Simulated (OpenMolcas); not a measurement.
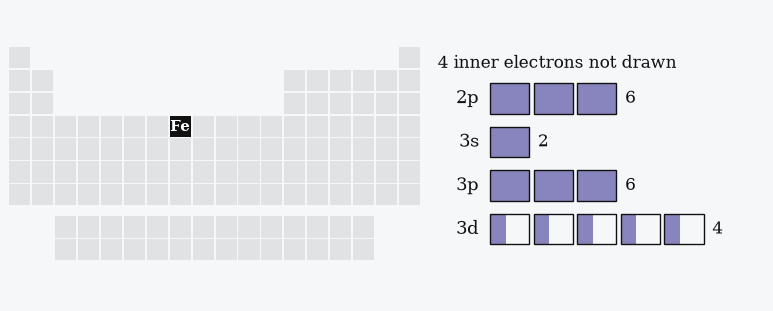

**Figure 1.** Left, the place of iron in the periodic table; right, the outer shells of the leading configuration of the lowest level: a box for each of the 2l + 1 orbitals, shaded by the share of the shell that is filled, with the electron count at the right.

Multiconfigurational calculation: Fe⁴⁺ (part 1 of 2)

System: Fe⁴⁺, among 4 point charges of −2 e at 1.9 Å, square (D4h), whose field is part of the energies.
Method: state-averaged CASSCF, active space 4 electrons in the shell 3d, basis ANO-RCC-VDZP, DKH2 scalar Hamiltonian, spin-orbit coupling by RASSI with atomic mean-field integrals (OpenMolcas).

## Log (extracts)
```
--- SEWARD ---
Basis set label: FE.ANO-RCC...5S4P2D1F.

      Electronic valence basis set:
      ------------------
      Associated Effective Charge  26.000000 au
      Associated Actual Charge     26.000000 au
      Nuclear Model: Point charge

      Shell  nPrim  nBasis  Cartesian Spherical Contaminant
         s      21       5        X
         p      15       4        X
         d      10       2                 X
         f       6       1                 X
                  Relativistic Douglas-Kroll-Hess integrals:
                    - DKH order of Hamiltonian: 2
                    - DKH order of Properties : 0
                  Atomic mean-field integrals
--- RASSCF ---
Wave function specifications:
      -----------------------------

      Number of closed shell electrons          18
      Number of electrons in active shells       4
      Max number of holes in RAS1 space          0
      Max nr of electrons in RAS3 space          0
      Number of inactive orbitals                9
      Number of active orbitals                  5
      Number of secondary orbitals              20
      Spin quantum number                      2.0
      State symmetry                             1
Orbital specifications:
      -----------------------

      Symmetry species                           1   2
                                                ag  au
      Frozen orbitals                            0   0
      Inactive orbitals                          3   6
      Active orbitals                            5   0
      RAS1 orbitals                              0   0
      RAS2 orbitals                              5   0
      RAS3 orbitals                              0   0
      Secondary orbitals                         7  13
      Deleted orbitals                           0   0
      Number of basis functions                 15  19
      Number of CSFs                             5
      Number of root(s) required                 5
      Iter CI   SX   CI       RASSCF       Energy    max ROT     max BLB   max BLB  Level Ln srch  Step   QN
          iter iter root      energy       change     param      element    value   shift minimum  type update
 Nr of preliminary CI iterations:   1
      Total energies have been shifted. Add                -1000.00 au
        1   1    7    0  -275.82473393    0.00E+00  -2.46E-01*   4  10 2 -6.69E-01*  0.00   0.00    SX    NO
        2   1    7    0  -276.39768732   -5.73E-01* -3.30E-02    6  12 2  2.47E-01*  0.00   0.00    SX    NO
        3   1    6    0  -276.41372775   -1.60E-02* -2.53E-02    4  10 2 -3.99E-02*  0.00   0.00    SX    NO
        4   1    6    0  -276.41562690   -1.90E-03* -1.13E-02    6  12 2  2.51E-02*  0.00   0.00    SX    NO
        5   1    6    0  -276.41603686   -4.10E-04*  4.06E-03    5  11 2 -1.15E-02*  0.00   0.67    QN   YES
        6   1    5    0  -276.41617608   -1.39E-04* -5.83E-04    6  10 1 -3.34E-04*  0.00   1.02    QN   YES
        7   1    5    0  -276.41617625   -1.70E-07*  2.35E-04    6  10 1  2.28E-04*  0.00   0.65    QN   YES
        8   1    3    0  -276.41617633   -7.90E-08* -3.92E-06    6  12 2  8.15E-06   0.00   0.99    QN   YES
        9   1    2    0  -276.41617633   -4.80E-11  -1.78E-07    4  10 2 -3.42E-07   0.00   0.95    QN   YES
      Convergence after  9 iterations
       10   1    2    0  -276.41617633   -1.82E-12  -1.78E-07    6  12 2  5.65E-08   0.00   0.95    QN   YES
      Natural orbitals and occupation numbers for root  1
      sym 1:  -0.000000   1.000000   1.000000   1.000000   1.000000
      Natural orbitals and occupation numbers for root  2
      sym 1:   0.000000   1.000000   1.000000   1.000000   1.000000
      Natural orbitals and occupation numbers for root  3
      sym 1:   1.000000  -0.000000   1.000000   1.000000   1.000000
::    RASSCF root number  1 Total energy:  -1276.44654724
::    RASSCF root number  2 Total energy:  -1276.43484203
::    RASSCF root number  3 Total energy:  -1276.40262519
::    RASSCF root number  4 Total energy:  -1276.40262519
::    RASSCF root number  5 Total energy:  -1276.39424198
--- RASSCF ---
Wave function specifications:
      -----------------------------

      Number of closed shell electrons          18
      Number of electrons in active shells       4
      Max number of holes in RAS1 space          0
      Max nr of electrons in RAS3 space          0
      Number of inactive orbitals                9
      Number of active orbitals                  5
      Number of secondary orbitals              20
      Spin quantum number                      1.0
      State symmetry                             1
Orbital specifications:
      -----------------------

      Symmetry species                           1   2
                                                ag  au
      Frozen orbitals                            0   0
      Inactive orbitals                          3   6
      Active orbitals                            5   0
      RAS1 orbitals                              0   0
      RAS2 orbitals                              5   0
      RAS3 orbitals                              0   0
      Secondary orbitals                         7  13
      Deleted orbitals                           0   0
      Number of basis functions                 15  19
      Number of CSFs                            45
      Number of root(s) required                45
      Iter CI   SX   CI       RASSCF       Energy    max ROT     max BLB   max BLB  Level Ln srch  Step   QN
          iter iter root      energy       change     param      element    value   shift minimum  type update
 Nr of preliminary CI iterations:   1
      Total energies have been shifted. Add                -1000.00 au
        1   1    5    0  -276.22964303    0.00E+00  -1.55E-02    6  13 1 -1.70E-02*  0.00   0.00    SX    NO
        2   1    6    0  -276.23047078   -8.28E-04* -5.56E-03    6  10 2 -1.45E-02*  0.00   0.00    SX    NO
        3   1    6    0  -276.23058383   -1.13E-04* -2.89E-03    6  10 2  5.81E-03*  0.00   0.00    SX    NO
        4   1    5    0  -276.23060920   -2.54E-05* -1.41E-03    5  11 2 -2.89E-03*  0.00   0.00    SX    NO
        5   1    5    0  -276.23061522   -6.02E-06* -4.94E-04    5  11 2  1.39E-03*  0.00   0.67    QN   YES
        6   1    4    0  -276.23061713   -1.91E-06*  4.59E-05    6  10 1  2.74E-05   0.00   1.00    QN   YES
        7   1    4    0  -276.23061714   -9.04E-10   1.61E-05    6  10 1 -1.47E-05   0.00   0.65    QN   YES
      Convergence after  7 iterations
        8   1    4    0  -276.23061714   -3.66E-10   1.61E-05    4   9 2  1.69E-08   0.00   0.65    QN   YES
      Natural orbitals and occupation numbers for root  1
      sym 1:   0.046695   0.976640   0.976686   0.976640   1.023339
      Natural orbitals and occupation numbers for root  2
      sym 1:   0.084826   0.882859   1.071354   0.989482   0.971480
      Natural orbitals and occupation numbers for root  3
      sym 1:   0.084826   0.989482   1.071354   0.882859   0.971480
::    RASSCF root number  1 Total energy:  -1276.31786135
::    RASSCF root number  2 Total energy:  -1276.31708972
::    RASSCF root number  3 Total energy:  -1276.31708972
::    RASSCF root number  4 Total energy:  -1276.31475930
::    RASSCF root number  5 Total energy:  -1276.30753492
::    RASSCF root number  6 Total energy:  -1276.30753492
::    RASSCF root number  7 Total energy:  -1276.30738797
::    RASSCF root number  8 Total energy:  -1276.30626182
::    RASSCF root number  9 Total energy:  -1276.30396783
::    RASSCF root number 10 Total energy:  -1276.29337319
::    RASSCF root number 11 Total energy:  -1276.29337319
::    RASSCF root number 12 Total energy:  -1276.29285098
::    RASSCF root number 13 Total energy:  -1276.28640804
::    RASSCF root number 14 Total energy:  -1276.28602071
::    RASSCF root number 15 Total energy:  -1276.28602071
::    RASSCF root number 16 Total energy:  -1276.28416017
::    RASSCF root number 17 Total energy:  -1276.28258951
::    RASSCF root number 18 Total energy:  -1276.28258951
::    RASSCF root number 19 Total energy:  -1276.27185383
::    RASSCF root number 20 Total energy:  -1276.27135269
::    RASSCF root number 21 Total energy:  -1276.27019890
::    RASSCF root number 22 Total energy:  -1276.27019890
::    RASSCF root number 23 Total energy:  -1276.26476474
::    RASSCF root number 24 Total energy:  -1276.26464194
::    RASSCF root number 25 Total energy:  -1276.26464194
::    RASSCF root number 26 Total energy:  -1276.25918542
::    RASSCF root number 27 Total energy:  -1276.25456096
::    RASSCF root number 28 Total energy:  -1276.25149569
::    RASSCF root number 29 Total energy:  -1276.24834817
::    RASSCF root number 30 Total energy:  -1276.24834817
--- RASSCF ---
Wave function specifications:
      -----------------------------

      Number of closed shell electrons          18
      Number of electrons in active shells       4
      Max number of holes in RAS1 space          0
      Max nr of electrons in RAS3 space          0
      Number of inactive orbitals                9
      Number of active orbitals                  5
      Number of secondary orbitals              20
      Spin quantum number                      0.0
      State symmetry                             1
Orbital specifications:
      -----------------------

      Symmetry species                           1   2
                                                ag  au
      Frozen orbitals                            0   0
      Inactive orbitals                          3   6
      Active orbitals                            5   0
      RAS1 orbitals                              0   0
      RAS2 orbitals                              5   0
      RAS3 orbitals                              0   0
      Secondary orbitals                         7  13
      Deleted orbitals                           0   0
      Number of basis functions                 15  19
      Number of CSFs                            50
      Number of root(s) required                50
      Iter CI   SX   CI       RASSCF       Energy    max ROT     max BLB   max BLB  Level Ln srch  Step   QN
          iter iter root      energy       change     param      element    value   shift minimum  type update
 Nr of preliminary CI iterations:   1
      Total energies have been shifted. Add                -1000.00 au
        1   1    6    0  -276.13833217    0.00E+00   7.46E-03    5  12 1 -8.67E-03*  0.00   0.00    SX    NO
        2   1    6    0  -276.13854831   -2.16E-04* -2.46E-03    6  10 2 -7.45E-03*  0.00   0.00    SX    NO
        3   1    5    0  -276.13857682   -2.85E-05* -1.27E-03    6  10 2  2.90E-03*  0.00   0.00    SX    NO
        4   1    5    0  -276.13858313   -6.31E-06* -5.97E-04    6  10 2 -1.44E-03*  0.00   0.00    SX    NO
        5   1    5    0  -276.13858459   -1.46E-06* -1.93E-04    6  10 2  6.85E-04*  0.00   0.67    QN   YES
        6   1    4    0  -276.13858503   -4.44E-07*  1.02E-05    6  10 1  6.11E-06   0.00   1.00    QN   YES
        7   1    3    0  -276.13858503   -8.46E-11   3.40E-06    6  10 1 -2.98E-06   0.00   0.67    QN   YES
      Convergence after  7 iterations
        8   1    3    0  -276.13858503   -2.77E-11   3.40E-06    6   9 1 -4.49E-08   0.00   0.67    QN   YES
      Natural orbitals and occupation numbers for root  1
      sym 1:   0.642081   1.177870   0.193338   1.177870   0.808842
      Natural orbitals and occupation numbers for root  2
      sym 1:   0.080940   1.023671   0.750244   1.171614   0.973532
      Natural orbitals and occupation numbers for root  3
      sym 1:   0.750244   1.171614   0.080940   1.023671   0.973532
::    RASSCF root number  1 Total energy:  -1276.26160389
::    RASSCF root number  2 Total energy:  -1276.26043710
::    RASSCF root number  3 Total energy:  -1276.26043710
::    RASSCF root number  4 Total energy:  -1276.25886028
::    RASSCF root number  5 Total energy:  -1276.24787219
::    RASSCF root number  6 Total energy:  -1276.24527033
::    RASSCF root number  7 Total energy:  -1276.24527033
::    RASSCF root number  8 Total energy:  -1276.24177890
::    RASSCF root number  9 Total energy:  -1276.24162999
::    RASSCF root number 10 Total energy:  -1276.23427247
::    RASSCF root number 11 Total energy:  -1276.23356595
::    RASSCF root number 12 Total energy:  -1276.23354956
::    RASSCF root number 13 Total energy:  -1276.23354956
::    RASSCF root number 14 Total energy:  -1276.22525542
::    RASSCF root number 15 Total energy:  -1276.22459650
::    RASSCF root number 16 Total energy:  -1276.22379679
::    RASSCF root number 17 Total energy:  -1276.22347326
::    RASSCF root number 18 Total energy:  -1276.22347326
::    RASSCF root number 19 Total energy:  -1276.21948371
::    RASSCF root number 20 Total energy:  -1276.21948371
::    RASSCF root number 21 Total energy:  -1276.21368109
::    RASSCF root number 22 Total energy:  -1276.21323428
::    RASSCF root number 23 Total energy:  -1276.19893994
::    RASSCF root number 24 Total energy:  -1276.18445306
::    RASSCF root number 25 Total energy:  -1276.18445306
::    RASSCF root number 26 Total energy:  -1276.18439732
::    RASSCF root number 27 Total energy:  -1276.18304127
::    RASSCF root number 28 Total energy:  -1276.17432446
::    RASSCF root number 29 Total energy:  -1276.16343852
::    RASSCF root number 30 Total energy:  -1276.15191498
```

(Continued in part 2.) Outcome of the run: converged.

Time and hardware: the OpenMolcas run behind this took 38 s on one thread (processor not recorded). Command: `OMP_NUM_THREADS=1 MOLCAS_MEM=1689 MOLCAS_PROJECT=a pymolcas a.inp > a.log`.
